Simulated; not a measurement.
# ZnH₂O₂: absorption of a single sheet

A sheet of ZnH₂O₂, a = 3.238 Å in the plane. Its cell was built from a single layer of CdH₂O₂, with all Cd replaced by Zn. The program computed the response with PBEsol, from independent transitions between the bands, on a mesh of 15 × 15 × 1 k-points, with Gaussian lines of 0.17 eV full width. The curve is for a free sheet in a vacuum, with light falling on it at a right angle.

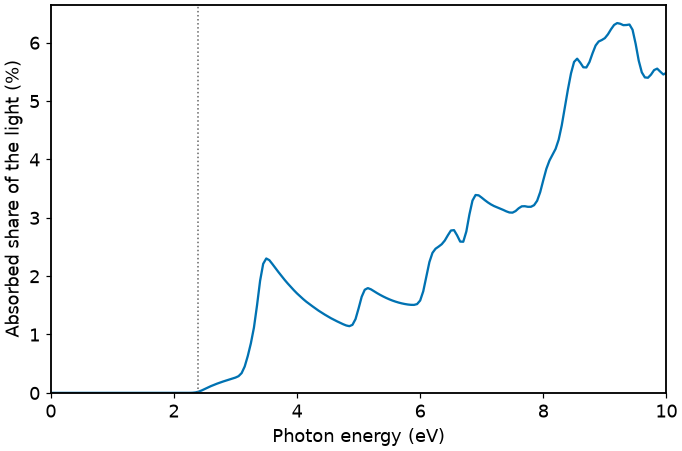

The dotted line marks the smallest vertical gap on the mesh, 2.39 eV. In the range drawn absorption is strongest at 9.2 eV, where the sheet takes up 6.3 % of the light. The first maximum lies at 3.5 eV with 2.3 %. At 3 eV it absorbs 0.3 %.

The attraction between electron and hole, which binds excitons especially strongly in sheets, is left out. Local fields are left out too. PBEsol as a rule gives too small a gap, which the missing attraction, strong in sheets, offsets in part. Whether the sheet is stable in this form isn't tested.

Cost of the run (SCF and optical response, PBEsol, ZnH2O2, 5 atoms, k-mesh 9×9×1, cutoff 420 eV, dense mesh 15×15×1): 11 s of wall time on 4 threads of Intel Xeon 6975P-C (Granite Rapids), shared host.
